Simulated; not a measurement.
# Na_i (void) in MgO (Fm-3m), charge +1, part 2 of 2

Wanted: the geometry of Na_i (void) at charge +1 in MgO (Fm-3m), and the states that it brings. We take a cell of 54 host atoms with 1 Na put in.

Plane-wave PAW DFT, r2SCAN; relaxation and single points of a defect supercell at fixed charge in a uniform background.

So far: The structure; Relaxation, r2SCAN.

**3. Single point on the relaxed structure**

Level of this step: plane-wave PAW DFT, r2SCAN; single point of a charged defect supercell on the structure relaxed with r2SCAN; PAW set soft_1.

Defect states can disperse in a cell of this size, so the energy is taken again at a 2×2×2 shifted mesh, on the relaxed structure. This run also reports how far each state near the gap is spread.

The sampling is now a 2×2×2 shifted mesh.

qp1.point/input.yaml reads:

```yaml
crystal:
  checkpoint: "../qp1.relax.run"
  host: checkpoint
total_charge: 1
basis:
  ecutwfc: 500
  xc_grid: 2
hamiltonian:
  xc: r2scan
  pseudopotentials: { kind: paw, paw: { folder: soft_1 } }
kpoints:
  mp_grid: { grid: [2, 2, 2], shift: [0.5, 0.5, 0.5] }
scf:
  occupations: { method: fermi_dirac, width: 0.01 }
  max_iter: 80
output:
  forces: true
  eigenvalues: true
  charged_corrections:
    epsilon: 3.24
    static_epsilon: 10.37
    defect_position: [0.25, 0.25, 0.916667]
  eigenstates: { localisation: true }
  populations: true
  band_densities: [{ bands: [v1, v1] }, { bands: [c1, c1] }]
  write_density: true
  write_potential: true
  volumetric_format: npy
  elf: true
checkpoint:
  read: "../qp1.relax.run"
  write: "../qp1.point.run"
  compress: false
  write_wavefunctions: false
  write_every: 100000
```

Started as:

```
$ dft run input.yaml --threads 4 --pin off --max-ram 7536MiB --backend cpu --events-out ev --progress --plain --runs-dir out
```

Numbers of over 12 decimals in the logs are rounded to 6 here.

The program printed:

```text
[...]
crystal.checkpoint: the structure is that of <dir>, a `relax` run, at its step 9: its result, under r2scan at a charge of 1 e; 55 atoms read, 0 with a starting moment; crystal.structure_sha256 for this input is
[...]
Crystal: 55 atoms, lattice volume = 502.776 Å³
Basis set: ecut = 500 eV, 12675 PW (Γ), exchange–correlation on 144×144×144 points (8 copies of the dense FFT grid, shifted against one another)
Bands: 275, of which v1, the nominal top of the filled ones, is band 220 counted from 1 (219 counted from 0)
Symmetry: 1 space group operations
[...]
k-points: 4 of 8 (time reversal used)
[...]
SCF iter   6: F=-68947.313669 eV  HF=-68947.313669 eV  |F-HF|=1.70e-8  |Δ(HF+E_count)|=   4.00e-7  Δρ=4.46e-6  dr2=4.91e-8  dr2_τ=8.39e-9  ethr=2.27e-11  ⟨swp⟩=8.5  Hψ=7022  notcnv=0
SCF 1 converged in 6 iterations: F = -68947.313669 eV  dr2 = 4.91e-8
[...]
SCF converged after 6 iterations
Free energy (F): -68947.313669 eV
[...]
Internal energy: -68947.313669 eV  (E = F + TS)
E sigma→0 (E₀):  -68947.313669 eV
Fermi energy:    10.946720 eV
[...]
--- Forces (eV/Å), atoms counted from 1 ---
  atom   1  Mg     0.00259923     0.00395324    -0.00439230
  atom   2  O      0.00585791     0.00996497    -0.01592221
  [... 3 atoms left out ...]
  atom   6  O      0.02610699     0.02896644     0.03088797
  atom   7  Mg     0.00336021     0.01104328     0.01048487
  [... 3 atoms left out ...]
  atom  11  Mg     0.00228646    -0.00440293     0.00242070
  atom  12  O      0.00724972    -0.01441770     0.01006580
  [... 6 atoms left out ...]
  atom  19  Mg     0.01111167     0.00524265     0.01471743
  [... 4 atoms left out ...]
  atom  24  O     -0.01498163     0.00634705     0.00347251
  atom  25  Mg    -0.01711222    -0.01502884    -0.01416574
  [... 3 atoms left out ...]
  atom  29  Mg     0.00904201     0.01220319     0.00185154
  [... 25 atoms left out ...]
  atom  55  Na    -0.02076796    -0.03524632    -0.03497923
  max |Σ_I F_I| component: 2.44e-2 eV/Å
--- Charged-cell corrections in eV (Makov–Payne, q = +1.000 e, ε = 3.240 of the electrons, 10.370 with the ions) ---
[...]
E_corr1          = +0.807157  (monopole, q²α_M/2εL)
  F Makov-Payne    = n/a  (the rows are of the electrons' constant alone; dft place-levels tells what screens the charge)
[...]
--- Band table (eV) ---
[...]
[... further k-points left out ...]
--- Löwdin populations: 55 sites ---
  site symbol       q [e]
     0     Mg      8.4300
     1      O      7.4152
  [... 3 atoms left out ...]
     5      O      7.4150
     6     Mg      8.4306
  [... 3 atoms left out ...]
    10     Mg      8.4300
    11      O      7.4152
  [... 6 atoms left out ...]
    18     Mg      8.4306
  [... 4 atoms left out ...]
    23      O      7.4154
    24     Mg      8.4305
  [... 3 atoms left out ...]
    28     Mg      8.4306
  [... 25 atoms left out ...]
    54     Na      8.2812
  spilling = 0.008407 (of n_electrons = 440.000000)
--- Band densities, each state counted as filled ---
  window                                       electrons  max residual (eV)  cut levels
  bands: [v1, v1]                               2.000000             1.1e-9           1
  bands: [c1, c1]                               2.000000             8.6e-5           0
```

The job ended after 57 s (4 threads of Intel Xeon Platinum 8259CL at 2.50GHz (Skylake/Cascade Lake), shared host; peak memory 3.5 GiB).

Under r2SCAN at a 2×2×2 shifted mesh the largest force component on this structure is 0.04 eV/Å.

States next to the filling edge at the first k-point, on the run's own zero (eigenstates.tsv). The participation number counts the atoms that a state is spread over, of 55; bands count from 0.

```csv
spin,band,energy (eV),occupation,participation,largest share on,share
both,214,7.454,2.00,14.5,O40,0.12
both,215,7.525,2.00,18.8,O6,0.09
both,216,7.596,2.00,27.7,O16,0.06
both,217,7.596,2.00,27.6,O40,0.06
both,218,7.885,2.00,25.8,O16,0.06
both,219,7.886,2.00,25.7,O40,0.06
both,220,14.001,0.00,53.0,Mg19,0.03
both,221,15.878,0.00,48.7,Mg25,0.04
both,222,16.544,0.00,45.5,Mg25,0.04
both,223,16.582,0.00,39.8,Mg19,0.05
both,224,16.584,0.00,40.0,Mg7,0.06
```

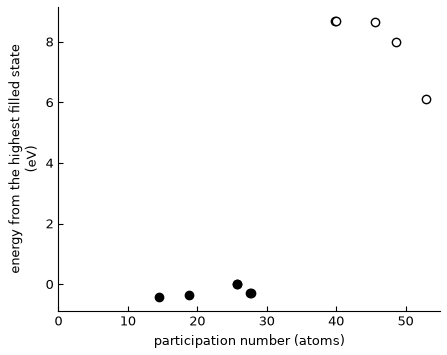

States next to the filling edge at the first k-point: energy against spread. Filled marks are occupied, open marks empty.

Under r2SCAN at the first k-point of a 2×2×2 shifted mesh, the highest filled state is spread over 26 of 55 atoms, and the lowest empty one, 6.12 eV above it, is spread over 53 of 55 atoms.

Löwdin populations of the atoms near the centre, and their excess over far atoms of the same element, which can also hold differences between inequivalent host sites (the log counts sites from 0):

```csv
atom,distance from the centre (Å),electrons,excess
Na55,0.01,8.281,-
O6,1.94,7.415,-0.007
O12,1.94,7.415,-0.007
O2,1.95,7.415,-0.007
O24,1.95,7.415,-0.007
Mg29,2.13,8.431,-0.002
Mg7,2.13,8.431,-0.002
Mg19,2.13,8.431,-0.002
```

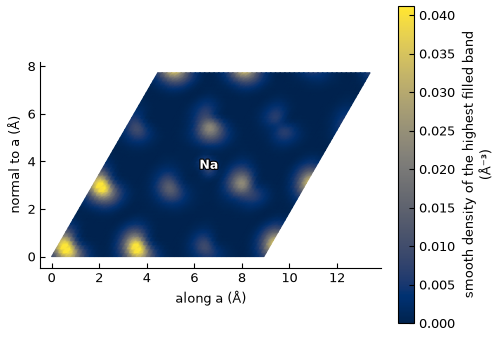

Smooth density of the highest filled band in the ac plane at fractional y = 0.250, through the centre, with atoms of Na within 0.45 Å of it.

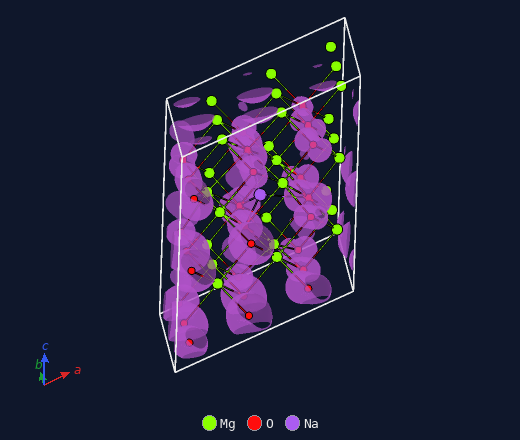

Surface of smooth density of the highest filled band = 0.011 Å⁻³, which holds about 70 % of the integral of its size. Bonds to atoms that aren't drawn are left out.

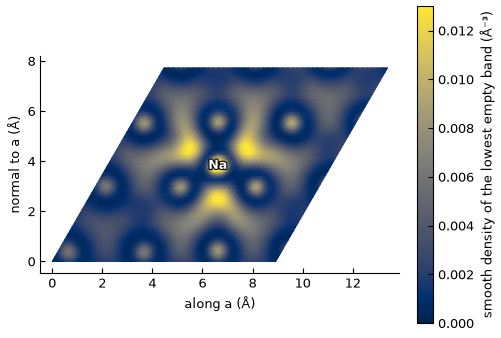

Smooth density of the lowest empty band in the ac plane at fractional y = 0.250, through the centre, with atoms of Na within 0.45 Å of it.

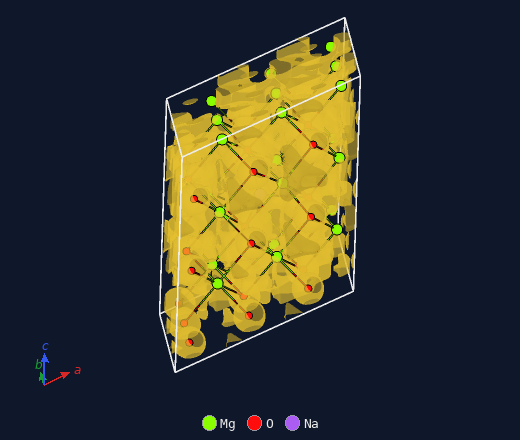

Surface of smooth density of the lowest empty band = 0.0034 Å⁻³, which holds about 70 % of the integral of its size. Bonds to atoms that aren't drawn are left out.

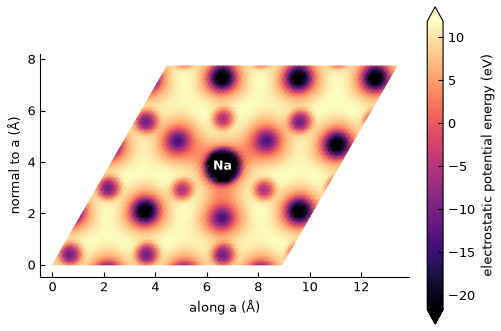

Electrostatic potential energy in the ac plane at fractional y = 0.250, through the centre, with atoms of Na within 0.45 Å of it. With pseudopotentials it is smooth inside the atoms' cores, unlike the true potential.

From the caveats of place-levels on the r2SCAN run of this state at a 2×2×2 shifted mesh, each cut to its opening words:

- charge +1: it parts from the run at its places by a charge that spreads by about 2.3 Å along one vector (1.3 Å or more is wide), by its potential at epsilon 3.24, taken [...]

**4. Outcome**

| Property | Result |
| --- | --- |
| charge | +1 |
| total moment | none, the run has no spin polarisation |
| energy gained in the first finished relaxation of this state as set up | 5.56 eV, from the start as set up |
| largest displacement from the places given at the start | 0.31 Å |
| neighbours of Na55 | O 1.94, O 1.94, O 1.94, O 1.95, Mg 2.13, Mg 2.13, Mg 2.13, Mg 2.13 Å |
| highest filled state at the first k-point | spread over 26 of 55 atoms |
| lowest empty state at the first k-point | 6.12 eV above it, spread over 53 of 55 atoms |

At charge +1 the cell relaxes by 5.56 eV from its start (a figure that depends in part on that start) in its first finished relaxation; after the last one (r2SCAN) atoms stand up to 0.31 Å from the places given at the start; at the first k-point the highest filled state is spread over 26 of 55 atoms and the lowest empty one lies 6.12 eV above it. place-levels (r2SCAN) holds charge +1 at 0 μB, and puts (+1/0) at 5.72 eV (with band filling) above the valence top, with a gap of 5.68 eV. The energy fell by 5.560 eV from the randomly displaced start; against the sites as typed, Mg25 ends farthest off, by 0.31 Å, once the mean shift is taken out. Against a neutral run at the same places, place-levels reads the difference in charge as wide (2.30 Å where it is widest against the cell, wide from 1.26 Å); the carrier so read can be that of either run. Keep in mind: the images are only 8.9 Å apart; r2SCAN makes the gap too small and tends to spread out bound carriers.

[Logs are printed without paths, hosts, clocks, repeated set-up lines and the standing remarks that a program may print on its own settings, such as how far it seeks lower states.]

[Hosts, paths, dates, database ids (printed as entryN), source tags and the programs' standing remarks are cut or masked in the printed files.]

[A defect's name tells the site on which it was built; relaxed atoms can leave that site.]

[For some hosts the program warned that the k-mesh of the response run may be too coarse for force constants and the static dielectric constant; such warnings are not shown here.]
